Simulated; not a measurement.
# Mn_Ca (−1) in a 54-atom cell of CaO (Fm-3m)

How does the lattice of CaO (Fm-3m) respond to Mn_Ca at charge −1, and which states lie at the filling edge? The model is a cell of 54 host atoms with 1 Ca taken out and 1 Mn put in.

Program: an electronic-structure code. Level of theory: plane-wave PAW DFT, r2SCAN; relaxation and single points of a defect supercell at fixed charge in a uniform background. Results are calculated unless marked as measured.

## Step 1: Set-up

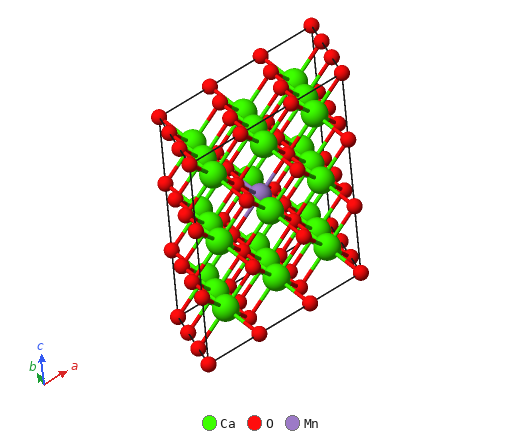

Start, viewed slightly off an axis; calcium green, oxygen red, manganese light purple. Bonds to atoms that aren't drawn are left out. Some periodic images of atoms are drawn too.

The cell holds 54 atoms: 26 Ca, 27 O and 1 Mn. Its edges and angles: a = 10.173 Å, b = 10.173 Å, c = 10.173 Å, α = 60.0°, β = 60.0°, γ = 60.0°. It derives from CaO (space group Fm-3m). Nearest the centre at fractional (0.667, 0.667, 0.333): Mn51 at 0.00 Å, O28 at 2.40 Å, O44 at 2.40 Å, O32 at 2.40 Å, O34 at 2.40 Å, O46 at 2.40 Å, O50 at 2.40 Å, Ca21 at 3.39 Å. The cell carries charge −1.

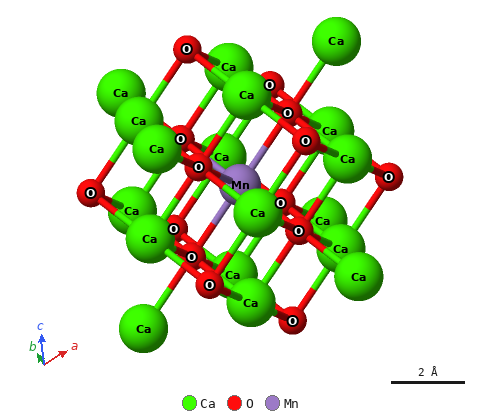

The atoms within 5 Å of the centre.

Known beforehand: the electronic dielectric constant, 3.85, and the static one, 16.67, computed on the host (DFPT, PBEsol, on the r2SCAN cell), and a cell off the functional's own equilibrium shifts the ionic part.

The cell's shortest repeat is 10.2 Å.

Spin is on, and the cell's moment is fixed at 2 μB.

## Step 2: Relaxing the atoms, r2SCAN

Each atom starts 0.05 Å or so off its site in a random direction: a symmetric start keeps its symmetry, and would miss off-centre moves and Jahn–Teller distortions. Forces are taken at one point at (¼, ¼, ¼). The cell holds 1 electron more than the neutral one, with a uniform background that keeps it neutral on the whole. The moment is locked at 2 μB to get this spin state; other moments, where tried, are runs of their own.

qm1_M2.relax/input.yaml

```yaml
crystal:
  lattice:
    - [0.0, 7.19307716, 7.19307716]
    - [7.19307716, 0.0, 7.19307716]
    - [7.19307716, 7.19307716, 0.0]
  atoms:
    - { symbol: Ca, position: [0.0, 0.0, 0.0] }
    - { symbol: O, position: [0.16666667, 0.16666667, 0.16666667] }
    - { symbol: Ca, position: [0.0, 0.0, 0.33333333] }
    - { symbol: O, position: [0.16666667, 0.16666667, 0.5] }
    - { symbol: Ca, position: [0.0, 0.0, 0.66666667] }
    - { symbol: O, position: [0.16666667, 0.16666667, 0.83333333] }
    - { symbol: Ca, position: [0.0, 0.33333333, 0.0] }
    - { symbol: O, position: [0.16666667, 0.5, 0.16666667] }
    - { symbol: Ca, position: [0.0, 0.33333333, 0.33333333] }
    - { symbol: O, position: [0.16666667, 0.5, 0.5] }
    - { symbol: Ca, position: [0.0, 0.33333333, 0.66666667] }
    - { symbol: O, position: [0.16666667, 0.5, 0.83333333] }
    - { symbol: Ca, position: [0.0, 0.66666667, 0.0] }
    - { symbol: O, position: [0.16666667, 0.83333333, 0.16666667] }
    - { symbol: Ca, position: [0.0, 0.66666667, 0.33333333] }
    - { symbol: O, position: [0.16666667, 0.83333333, 0.5] }
    - { symbol: Ca, position: [0.0, 0.66666667, 0.66666667] }
    - { symbol: O, position: [0.16666667, 0.83333333, 0.83333333] }
    - { symbol: Ca, position: [0.33333333, 0.0, 0.0] }
    - { symbol: O, position: [0.5, 0.16666667, 0.16666667] }
    - { symbol: Ca, position: [0.33333333, 0.0, 0.33333333] }
    - { symbol: O, position: [0.5, 0.16666667, 0.5] }
    - { symbol: Ca, position: [0.33333333, 0.0, 0.66666667] }
    - { symbol: O, position: [0.5, 0.16666667, 0.83333333] }
    - { symbol: Ca, position: [0.33333333, 0.33333333, 0.0] }
    - { symbol: O, position: [0.5, 0.5, 0.16666667] }
    - { symbol: Ca, position: [0.33333333, 0.33333333, 0.33333333] }
    - { symbol: O, position: [0.5, 0.5, 0.5] }
    - { symbol: Ca, position: [0.33333333, 0.33333333, 0.66666667] }
    - { symbol: O, position: [0.5, 0.5, 0.83333333] }
    - { symbol: Ca, position: [0.33333333, 0.66666667, 0.0] }
    - { symbol: O, position: [0.5, 0.83333333, 0.16666667] }
    - { symbol: Ca, position: [0.33333333, 0.66666667, 0.33333333] }
    - { symbol: O, position: [0.5, 0.83333333, 0.5] }
    - { symbol: Ca, position: [0.33333333, 0.66666667, 0.66666667] }
    - { symbol: O, position: [0.5, 0.83333333, 0.83333333] }
    - { symbol: Ca, position: [0.66666667, 0.0, 0.0] }
    - { symbol: O, position: [0.83333333, 0.16666667, 0.16666667] }
    - { symbol: Ca, position: [0.66666667, 0.0, 0.33333333] }
    - { symbol: O, position: [0.83333333, 0.16666667, 0.5] }
    - { symbol: Ca, position: [0.66666667, 0.0, 0.66666667] }
    - { symbol: O, position: [0.83333333, 0.16666667, 0.83333333] }
    - { symbol: Ca, position: [0.66666667, 0.33333333, 0.0] }
    - { symbol: O, position: [0.83333333, 0.5, 0.16666667] }
    - { symbol: Ca, position: [0.66666667, 0.33333333, 0.33333333] }
    - { symbol: O, position: [0.83333333, 0.5, 0.5] }
    - { symbol: Ca, position: [0.66666667, 0.33333333, 0.66666667] }
    - { symbol: O, position: [0.83333333, 0.5, 0.83333333] }
    - { symbol: Ca, position: [0.66666667, 0.66666667, 0.0] }
    - { symbol: O, position: [0.83333333, 0.83333333, 0.16666667] }
    - { symbol: Mn, position: [0.66666667, 0.66666667, 0.33333333], spin: 2.0 }
    - { symbol: O, position: [0.83333333, 0.83333333, 0.5] }
    - { symbol: Ca, position: [0.66666667, 0.66666667, 0.66666667] }
    - { symbol: O, position: [0.83333333, 0.83333333, 0.83333333] }
  host:
    repeats: [3, 3, 3]
    atoms:
      - { symbol: Ca, position: [0.0, 0.0, 0.0] }
      - { symbol: O, position: [0.5, 0.5, 0.5] }
total_charge: -1
basis:
  ecutwfc: 500
  xc_grid: 2
hamiltonian:
  xc: r2scan
  pseudopotentials: { kind: paw, paw: { folder: soft_1 } }
kpoints:
  mp_grid: { grid: [1, 1, 1], shift: [0.25, 0.25, 0.25] }
magnetization:
  spin_polarized: true
  initial_magnetization: 2
  spin_locking: { lock_magnetization: hard }
scf:
  occupations: { method: fixed }
  max_iter: 80
output:
  forces: true
  charged_corrections:
    epsilon: 3.85
    static_epsilon: 16.67
    defect_position: [0.666667, 0.666667, 0.333333]
relax:
  f_tol: 0.02
  max_steps: 80
  random_displacement: { amplitude: 0.05, seed: 4202 }
checkpoint:
  write: "../qm1_M2.relax.run"
  compress: false
  write_wavefunctions: true
  write_every: 100000
```

On the command line:

```sh
$ dft run input.yaml --threads 4 --pin off --max-ram 15073MiB --backend cpu --events-out ev --progress --plain --runs-dir out
```

Numbers of over 12 decimals in the logs are rounded to 6 here.

The log of the run:

```text
[... repeated set-up lines and file paths are left out, and long positions are rounded to six places ...]
Warning: This run holds its total moment fixed (magnetization.spin_locking.lock_magnetization: hard) and mixes its density by anderson or broyden (scf.mixing.algorithm, typed or taken by auto). [...]
Engine: dft, aarch64-unknown-linux-gnu
Pseudopotentials: kind: paw
Pseudopotential: Ca, paw, valence charge 10, recommended cutoff 500 eV (meta_gga), soft_1/Ca.paw
Pseudopotential: O, paw, valence charge 6, recommended cutoff 500 eV (meta_gga), soft_1/O.paw
Pseudopotential: Mn, paw, valence charge 15, recommended cutoff 500 eV (meta_gga), soft_1/Mn.paw
Functional definition: r2SCAN
  parameter k0 = 0.174
  parameter k1 = 0.065
  parameter a1 = 4.9479
  exchange = r2scan_x(k0 = k0, k1 = k1, a1 = a1)
  correlation = r2scan_c
Crystal: 54 atoms, lattice volume = 744.345 Å³
Basis set: ecut = 500 eV, 18883 PW (Γ), exchange–correlation on 150×150×150 points (8 copies of the dense FFT grid, shifted against one another)
Bands: 274, of which v1, the nominal top of the filled ones, is band 219 counted from 1 (218 counted from 0)
Symmetry: 1 space group operations
k-points: 1
Non-local potential: Ca, projectors of the file, l = 0: 3, l = 1: 2, l = 2: 2
Non-local potential: O, projectors of the file, l = 0: 2, l = 1: 2, l = 2: 1
Non-local potential: Mn, projectors of the file, l = 0: 3, l = 1: 2, l = 2: 3, l = 3: 1
PAW form: soft (Blöchl's): semilocal exchange-correlation on the pseudo side does not see the compensation charge
PAW frozen core: Ca, regenerated for the run's functional (the file was generated under x = pbe(κ = 0.804, μ = 0.219515), c = pbe(β = 0.066725))
PAW frozen core: O, regenerated for the run's functional (the file was generated under x = pbe(κ = 0.804, μ = 0.219515), c = pbe(β = 0.066725))
PAW frozen core: Mn, regenerated for the run's functional (the file was generated under x = pbe(κ = 0.804, μ = 0.219515), c = pbe(β = 0.066725))
PAW one-centre angular grid: Ca, 302 points (default); XC on 160 Gauss nodes
PAW one-centre angular grid: O, 302 points (default); XC on 160 Gauss nodes
PAW one-centre angular grid: Mn, 590 points (default); XC on 160 Gauss nodes
Initial density: superposition of atomic densities (chi_scale 0.1, normalization cell, long waves kept (reshape's long-wave potential 0.06 eV rms))
Starting moments: Σ|m| = 2 μB on 1 of 54 sites
Initial wavefunctions: pseudopotential atomic-orbital guess
Functional: x = r2scan, c = r2scan; τ floored in thin density (d = 2e-4 eV/Å³)
SCF iter   1: F=—  HF=-66710.751401 eV  |F-HF|=—  |Δ(HF+E_count)|=         —  Δρ=5.69e-2 (↑5.69e-2 ↓5.38e-2)  dr2=7.91e1  dr2_τ=4.02e-1  dr2_m=3.11e-1  M=2.000 μB ∫|m|=2.531 μB  β_m=1.20  ethr=3.10e-3  ⟨swp⟩=7.0  Hψ=1711  notcnv=0  defer=100
preconditioner: auto → Resta (q_TF=auto, 2.498 Å⁻¹)  ε∞=3.2  [insulator: Δε(μ)=0.028 eV  Ē_g=17.710 eV  n_scr=180 (ndim 8)  ℏωp=26.5 eV  f_vac=0.000  ε∞_Penn≈3.2]
spin=Collinear: Resta preconditioning applied to the charge; magnetization (m = ρ↑ − ρ↓) channel mixes plain (no charge-response kernel on spin).
SCF iter   2: F=—  HF=-66707.584648 eV  |F-HF|=—  |Δ(HF+E_count)|=    3.17e0  Δρ=7.36e-2 (↑7.36e-2 ↓4.34e-2)  dr2=1.68e2  dr2_τ=6.98e-1  dr2_m=1.99e0  M=2.000 μB ∫|m|=2.401 μB  β_m=1.20  ethr=3.10e-3  ⟨swp⟩=5.0  Hψ=1384  notcnv=0  defer=108  κ⁻¹=1.0e0(r=1)
SCF iter   3: F=—  HF=-66704.186062 eV  |F-HF|=—  |Δ(HF+E_count)|=    3.40e0  Δρ=2.80e-2 (↑2.80e-2 ↓2.13e-2)  dr2=1.73e1  dr2_τ=2.07e-1  dr2_m=2.21e-1  M=2.000 μB ∫|m|=2.403 μB  β_m=1.20  ethr=3.10e-3  ⟨swp⟩=3.5  Hψ=1347  notcnv=0  defer=101  κ⁻¹=3.1e-2(r=2)
SCF iter   4: F=—  HF=-66703.899153 eV  |F-HF|=—  |Δ(HF+E_count)|=   2.87e-1  Δρ=1.71e-2 (↑1.71e-2 ↓1.44e-2)  dr2=7.75e0  dr2_τ=5.89e-2  dr2_m=4.49e-2  M=2.000 μB ∫|m|=2.369 μB  β_m=1.20  ethr=3.10e-3  ⟨swp⟩=2.0  Hψ=819  notcnv=0  defer=99  κ⁻¹=1.5e-3(r=3)
SCF iter   5: F=—  HF=-66704.908515 eV  |F-HF|=—  |Δ(HF+E_count)|=    1.01e0  Δρ=6.24e-3 (↑5.94e-3 ↓6.24e-3)  dr2=6.13e-1  dr2_τ=1.00e-2  dr2_m=7.51e-2  M=2.000 μB ∫|m|=2.712 μB  β_m=1.20  ethr=1.77e-3  ⟨swp⟩=3.0  Hψ=1358  notcnv=0  defer=99  κ⁻¹=4.1e-4(r=4)
SCF iter   6: F=—  HF=-66705.139827 eV  |F-HF|=—  |Δ(HF+E_count)|=   2.31e-1  Δρ=5.14e-3 (↑5.13e-3 ↓5.14e-3)  dr2=3.15e-1  dr2_τ=6.11e-3  dr2_m=6.40e-3  M=2.000 μB ∫|m|=2.873 μB  β_m=1.20  ethr=1.40e-4  ⟨swp⟩=4.0  Hψ=1062  notcnv=0  defer=104  κ⁻¹=2.1e-4(r=5)
SCF iter   7: F=—  HF=-66705.356459 eV  |F-HF|=—  |Δ(HF+E_count)|=   2.17e-1  Δρ=3.92e-3 (↑3.69e-3 ↓3.92e-3)  dr2=1.74e-1  dr2_τ=3.14e-3  dr2_m=1.88e-3  M=2.000 μB ∫|m|=2.942 μB  β_m=1.20  ethr=7.20e-5  ⟨swp⟩=3.5  Hψ=969  notcnv=0  defer=106  κ⁻¹=5.6e-5(r=6)
SCF iter   8: F=—  HF=-66705.566728 eV  |F-HF|=—  |Δ(HF+E_count)|=   2.10e-1  Δρ=1.88e-3 (↑1.19e-3 ↓1.88e-3)  dr2=7.65e-2  dr2_τ=3.16e-4  dr2_m=1.87e-3  M=2.000 μB ∫|m|=3.105 μB  β_m=1.20  ethr=3.97e-5  ⟨swp⟩=4.0  Hψ=988  notcnv=0  defer=106  κ⁻¹=9.4e-6(r=7)
SCF iter   9: F=—  HF=-66705.575719 eV  |F-HF|=—  |Δ(HF+E_count)|=   8.99e-3  Δρ=1.34e-3 (↑1.34e-3 ↓9.12e-4)  dr2=5.46e-2  dr2_τ=1.96e-4  dr2_m=7.16e-4  M=2.000 μB ∫|m|=3.165 μB  β_m=1.20  ethr=1.75e-5  ⟨swp⟩=2.5  Hψ=966  notcnv=0  defer=106  κ⁻¹=2.5e-6(r=8)
SCF iter  10: F=—  HF=-66705.581918 eV  |F-HF|=—  |Δ(HF+E_count)|=   6.20e-3  Δρ=7.65e-4 (↑7.65e-4 ↓3.83e-4)  dr2=6.63e-3  dr2_τ=6.96e-5  dr2_m=1.45e-3  M=2.000 μB ∫|m|=3.141 μB  β_m=1.20  ethr=1.25e-5  ⟨swp⟩=3.0  Hψ=901  notcnv=0  defer=106  κ⁻¹=2.1e-6(r=8)
SCF iter  11: F=—  HF=-66705.586029 eV  |F-HF|=—  |Δ(HF+E_count)|=   4.11e-3  Δρ=3.78e-4 (↑3.01e-4 ↓3.78e-4)  dr2=1.02e-3  dr2_τ=2.13e-5  dr2_m=4.59e-4  M=2.000 μB ∫|m|=3.109 μB  β_m=1.20  ethr=1.51e-6  ⟨swp⟩=2.5  Hψ=1011  notcnv=0  defer=106  κ⁻¹=1.8e-5(r=8)
SCF iter  12: F=—  HF=-66705.586567 eV  |F-HF|=—  |Δ(HF+E_count)|=   5.38e-4  Δρ=1.64e-4 (↑1.49e-4 ↓1.64e-4)  dr2=3.55e-4  dr2_τ=6.38e-6  dr2_m=1.74e-5  M=2.000 μB ∫|m|=3.087 μB  β_m=1.20  ethr=2.33e-7  ⟨swp⟩=3.5  Hψ=901  notcnv=0  defer=106  κ⁻¹=7.8e-6(r=8)
SCF iter  13: F=—  HF=-66705.587381 eV  |F-HF|=—  |Δ(HF+E_count)|=   8.14e-4  Δρ=1.16e-4 (↑8.66e-5 ↓1.16e-4)  dr2=1.19e-4  dr2_τ=1.63e-6  dr2_m=1.55e-5  M=2.000 μB ∫|m|=3.082 μB  β_m=1.20  ethr=8.11e-8  ⟨swp⟩=3.5  Hψ=900  notcnv=0  defer=106  κ⁻¹=9.1e-5(r=8)
SCF iter  14: F=—  HF=-66705.587759 eV  |F-HF|=—  |Δ(HF+E_count)|=   3.77e-4  Δρ=8.30e-5 (↑7.64e-5 ↓8.30e-5)  dr2=6.73e-5  dr2_τ=6.57e-7  dr2_m=1.00e-5  M=2.000 μB ∫|m|=3.077 μB  β_m=1.20  ethr=2.72e-8  ⟨swp⟩=3.5  Hψ=900  notcnv=0  defer=106  κ⁻¹=4.1e-5(r=8)
[...]
SCF iter  10: F=—  HF=-66706.315327 eV  |F-HF|=—  |Δ(HF+E_count)|=   1.41e-5  Δρ=8.94e-6 (↑8.94e-6 ↓5.78e-6)  dr2=2.84e-7  dr2_τ=8.59e-9  dr2_m=1.29e-7  M=2.000 μB ∫|m|=2.706 μB  β_m=1.20  ethr=1.18e-10  ⟨swp⟩=4.0  Hψ=1326  notcnv=0  defer=103  κ⁻¹=5.0e-5(r=8)
SCF iter  11: F=—  HF=-66706.315337 eV  |F-HF|=—  |Δ(HF+E_count)|=   1.00e-5  Δρ=7.34e-6 (↑7.34e-6 ↓4.55e-6)  dr2=1.92e-7  dr2_τ=5.54e-9  dr2_m=8.95e-8  M=2.000 μB ∫|m|=2.705 μB  β_m=1.20  ethr=6.48e-11  ⟨swp⟩=4.0  Hψ=1327  notcnv=0  defer=103  κ⁻¹=3.9e-5(r=8)
SCF iter  12: F=—  HF=-66706.315343 eV  |F-HF|=—  |Δ(HF+E_count)|=   6.47e-6  Δρ=5.20e-6 (↑5.20e-6 ↓4.04e-6)  dr2=1.52e-7  dr2_τ=2.38e-9  dr2_m=3.46e-8  M=2.000 μB ∫|m|=2.705 μB  β_m=1.20  ethr=4.38e-11  ⟨swp⟩=4.0  Hψ=1327  notcnv=0  defer=103  κ⁻¹=1.4e-4(r=8)
SCF iter  13: F=—  HF=-66706.315346 eV  |F-HF|=—  |Δ(HF+E_count)|=   3.09e-6  Δρ=3.57e-6 (↑3.57e-6 ↓3.39e-6)  dr2=8.49e-8  dr2_τ=1.32e-9  dr2_m=1.62e-8  M=2.000 μB ∫|m|=2.705 μB  β_m=1.20  ethr=2.28e-11  ⟨swp⟩=2.0  Hψ=1885  notcnv=0  κ⁻¹=3.7e-4(r=8)
SCF iter  14: F=—  HF=-66706.315348 eV  |F-HF|=—  |Δ(HF+E_count)|=   2.29e-6  Δρ=2.77e-6 (↑2.73e-6 ↓2.77e-6)  dr2=5.02e-8  dr2_τ=1.02e-9  dr2_m=9.70e-9  M=2.000 μB ∫|m|=2.705 μB  β_m=1.20  ethr=1.94e-11  ⟨swp⟩=5.0  Hψ=1872  notcnv=0  κ⁻¹=1.0e-3(r=8)
SCF iter  15: F=—  HF=-66706.315350 eV  |F-HF|=—  |Δ(HF+E_count)|=   1.50e-6  Δρ=2.18e-6 (↑2.02e-6 ↓2.18e-6)  dr2=3.07e-8  dr2_τ=7.11e-10  dr2_m=5.72e-9  M=2.000 μB ∫|m|=2.705 μB  β_m=1.20  ethr=1.15e-11  ⟨swp⟩=5.0  Hψ=1872  notcnv=0  κ⁻¹=2.5e-3(r=8)
SCF iter  16: F=-66706.315351 eV  HF=-66706.315351 eV  |F-HF|=3.99e-8  |Δ(HF+E_count)|=   1.33e-6  Δρ=1.07e-6 (↑7.71e-7 ↓1.07e-6)  dr2=7.89e-9  dr2_τ=1.64e-10  dr2_m=1.48e-9  M=2.000 μB ∫|m|=2.705 μB  ethr=7.02e-12  ⟨swp⟩=5.0  Hψ=1874  notcnv=0
SCF 8 converged in 16 iterations: F = -66706.315351 eV  dr2 = 7.89e-9
relax step   8: F+E_penalty+E_count = -66706.31535127 eV  Δ(F+E_penalty+E_count) = -4.590e-4 eV  max|allowed force component| = 1.086e-2 eV/Å  Δτ_max = 0.0058 Å  (16 SCF iters, accepted)
NSCF: frozen V_eff on 1 k-points
the band table was solved once a step of the walk had ended and its energy, with any forces and stress, was formed, with the checks that follow a solve (2530 applications of the Hamiltonian). They found nothing against the state; [...]
iter 1 solved again at ethr=1.81e-12 eV; its pass at ethr=3.10e-3 eV (dr2=7.93e-9 eV) is discarded
SCF iter   1: F=—  HF=-66706.315351 eV  |F-HF|=—  |Δ(HF+E_count)|=         —  Δρ=1.07e-6 (↑7.70e-7 ↓1.07e-6)  dr2=7.87e-9  dr2_τ=1.64e-10  dr2_m=1.48e-9  M=2.000 μB ∫|m|=2.705 μB  β_m=1.20  ethr=1.81e-12  ⟨swp⟩=2.0  Hψ=1911  notcnv=0
SCF iter   2: F=-66706.315351 eV  HF=-66706.315351 eV  |F-HF|=3.98e-8  |Δ(HF+E_count)|=   1.99e-8  Δρ=1.00e-6 (↑6.58e-7 ↓1.00e-6)  dr2=5.55e-9  dr2_τ=1.12e-10  dr2_m=1.25e-9  M=2.000 μB ∫|m|=2.705 μB  ethr=1.80e-12  ⟨swp⟩=3.0  Hψ=1431  notcnv=0
SCF 9 converged in 2 iterations: F = -66706.315351 eV  dr2 = 5.55e-9
NSCF: frozen V_eff on 1 k-points
the band table was solved once a step of the walk had ended and its energy, with any forces and stress, was formed, with the checks that follow a solve (1747 applications of the Hamiltonian). They found nothing against the state; [...]
SCF converged after 2 iterations
Stability not checked: this state was not tested for a lower state beside it, because the mixer in use, unlike msr1, does not test its closes by its own steps (another_mixer; see scf.mixing.algorithm and scf.lower_state_search)
Magnetization: 2.0000 μB (220.0000 up, 218.0000 down)
Absolute magnetization: 2.8431 μB (∫|ρ↑−ρ↓|, with the PAW one-centre terms)
Spin contamination: 0.8514 ħ² per cell (⟨S²⟩ above its minimum at these occupations)
Per-site moments (μB) at R_I (Å): [(-0.00198666, 0.967792), (-8.492274853222984e-5, 0.982551), (-0.000839165, 0.987978), [... 51 left out ...]
Free energy (F): -66706.315351 eV
Harris-Foulkes:  -66706.315351 eV  (|F-HF|=3.98e-8)
Internal energy: -66706.315351 eV  (E = F + TS)
E sigma→0 (E₀):  -66706.315351 eV
Fermi energy:    11.287748 (↑ 10.414423, ↓ 11.287748) eV
--- Per-component energies (eV) ---
  E_band       = -3244.592598
  E_kinetic    = 11592.501983
  E_local      = -26110.055156  (includes V_loc(G=0)·N_el)
  E_nonlocal   = 4205.286371
  E_hartree    = 8837.908282
  E_xc         = -5383.846180
  E_vxc        = -7672.857553  (∫ρ·V_xc dr)
  E_paw        = -28445.559979  (= ΣΔE_a)
  E_vpaw       = -3408.443811  (= ΣTr[D̂ρ^β])
  E_aug_tail   = 0.007313  (compensation charges beyond the density's cutoff)
  E_vtau       = 473.152059  (kinetic-family band-sum trace: ∫τ·v_τ [+ j·A + Jᵃ·Aᵃ] dr)
  E_ewald      = -31395.675229
  E_core_change = -6.882757  (= ΣΔE_core)
  E_smearing   = -0.000000  (= −TS)
  E_closure    = 0.000000  (closes the sum)
  E_deformation_potential = -19.189535  (in the stress; not in F)
  Σ components = -66706.315351   (vs F -66706.315351, Δ=0.00e0)
--- Forces (eV/Å), atoms counted from 1 ---
  atom   1  Ca    -0.00517623     0.00606837    -0.00416457
  atom   2  O      0.00012116     0.00244901     0.00141602
  [... 25 atoms left out ...]
  atom  28  O      0.00344800     0.00180989     0.00305826
  [... 3 atoms left out ...]
  atom  32  O      0.00174542     0.00321177     0.00006494
  atom  33  Ca     0.00205146     0.00225848    -0.00350109
  atom  34  O      0.01061090     0.00181841    -0.00154518
  atom  35  Ca    -0.00589193    -0.00286472     0.00153720
  [... 8 atoms left out ...]
  atom  44  O     -0.00523313    -0.00298598    -0.00203932
  atom  45  Ca     0.00797523     0.00516891    -0.00072813
  atom  46  O      0.00669729     0.00900046    -0.00061892
  [... 3 atoms left out ...]
  atom  50  O      0.00353709    -0.00273211    -0.00141048
  atom  51  Mn    -0.00956948     0.00336289     0.00314015
  [... 3 atoms left out ...]
  max |Σ_I F_I| component: 6.86e-2 eV/Å
--- Charged-cell corrections in eV (Makov–Payne, q = -1.000 e, ε = 16.670) ---
  F (periodic)     = -66706.315351  (uncorrected; the corrections below are reported, never added to it)
  E_corr1          = +0.137647  (monopole, q²α_M/2εL)
  F Makov-Payne    = -66706.177704  (F + E_corr1; no measured alignment; for a localised charge, not one spread in a band: unchecked)
  no potential alignment in this run, which stands beside a crystal: run the host's input off dft write-host-input, and read the two finished runs by dft place-levels (neither reads a slab, a wire or a sheet, whose cell leaves a vacuum)
--- Band table (eV) ---
  k-point 0 ↑: bands = ["-71.5273", "-39.4180", "-39.1827", "-38.8181", [... 266 left out ...] "15.7441", "15.7632", "15.8304", "15.8348"]
  k-point 0 ↓: bands = ["-68.6534", "-37.2112", "-36.0004", "-35.7123", [... 266 left out ...] "15.7548", "15.7797", "15.8289", "15.8330"]
--- Relaxed structure (8 steps of the walk, 6 accepted, 0 SCFs on fresh bases) ---
  F+E_penalty+E_count = -66706.31535127 eV   max|allowed force component| = 1.086e-2 eV/Å
  atoms:
    - { symbol: Ca, position: [0.000989, -0.000463, 0.000119] }
    - { symbol: O, position: [0.165934, 0.167496, 0.166826] }
    [... 25 atoms left out ...]
    - { symbol: O, position: [0.497054, 0.495558, 0.503847] }
    [... 3 atoms left out ...]
    - { symbol: O, position: [0.494187, 0.839153, 0.162201] }
    - { symbol: Ca, position: [0.339101, 0.666059, 0.333109] }
    - { symbol: O, position: [0.503681, 0.829884, 0.495789] }
    - { symbol: Ca, position: [0.339238, 0.664385, 0.662797] }
    [... 8 atoms left out ...]
    - { symbol: O, position: [0.831571, 0.501808, 0.171384] }
    - { symbol: Ca, position: [0.666162, 0.337685, 0.334519] }
    - { symbol: O, position: [0.840659, 0.492942, 0.504911] }
    [... 3 atoms left out ...]
    - { symbol: O, position: [0.837987, 0.836370, 0.163562] }
    - { symbol: Mn, position: [0.667124, 0.666110, 0.334565] }
    [... 3 atoms left out ...]
```

Run time: 9.4 min. Hardware: 4 threads of Arm Neoverse V2, shared host; peak memory 3.3 GiB.

(Continued in part 2 of 2.)

[Logs are printed without paths, hosts, clocks, repeated set-up lines and the standing remarks that a program may print on its own settings, such as how far it seeks lower states.]

[Hosts, paths, dates, database ids (printed as entryN), source tags and the programs' standing remarks are cut or masked in the printed files.]

[A defect's name tells the site on which it was built; relaxed atoms can leave that site.]

[For some hosts the program warned that the k-mesh of the response run may be too coarse for force constants and the static dielectric constant; such warnings are not shown here.]
